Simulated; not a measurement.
# Phonons of LiF, coloured by their Grüneisen parameters

Griceite (LiF, space group Fm3̄m, No. 225), a = 3.909 Å. Phonons computed with LDA by linear response on a 4 × 4 × 4 mesh of wavevectors.

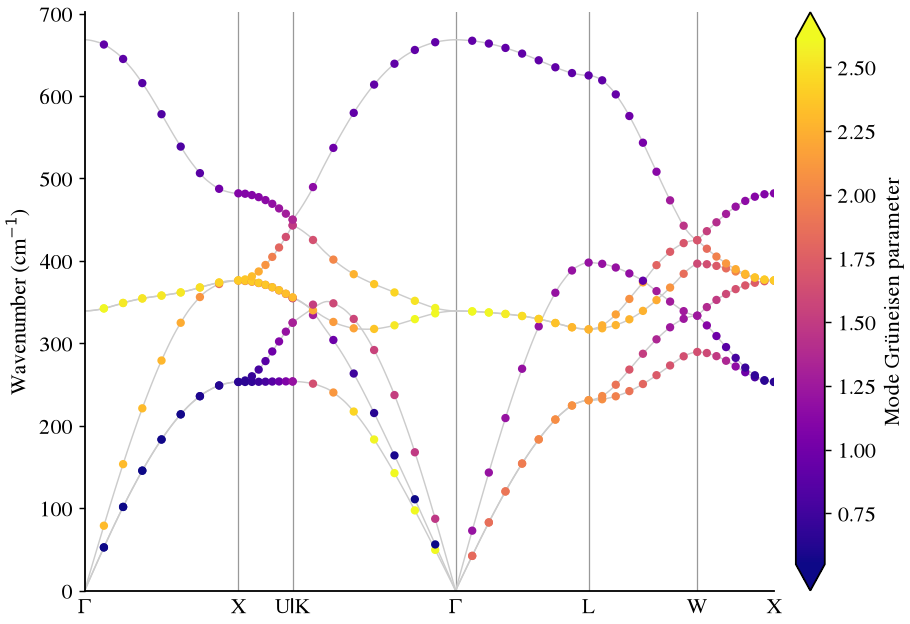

The Grüneisen parameter of a mode, −d ln ω / d ln V, tells how its frequency responds to a change of volume; here it comes from phonons at 98.5 and 101.5 % of the volume. Apart from Γ itself it runs on this path from 0.52 (between Γ and X, about 12 % of the way from Γ, 52.4 cm⁻¹) to 2.67 (between Γ and K, about 25 % of the way from Γ, 97.3 cm⁻¹). All the modes shown soften when the crystal expands.

Cost of the run (DFPT phonons, LDA, LiF, 2 atoms, k-mesh 12×12×12, cutoff 420 eV, q-mesh 4×4×4): 32 s of wall time on 4 threads of Arm Neoverse V2, shared host.
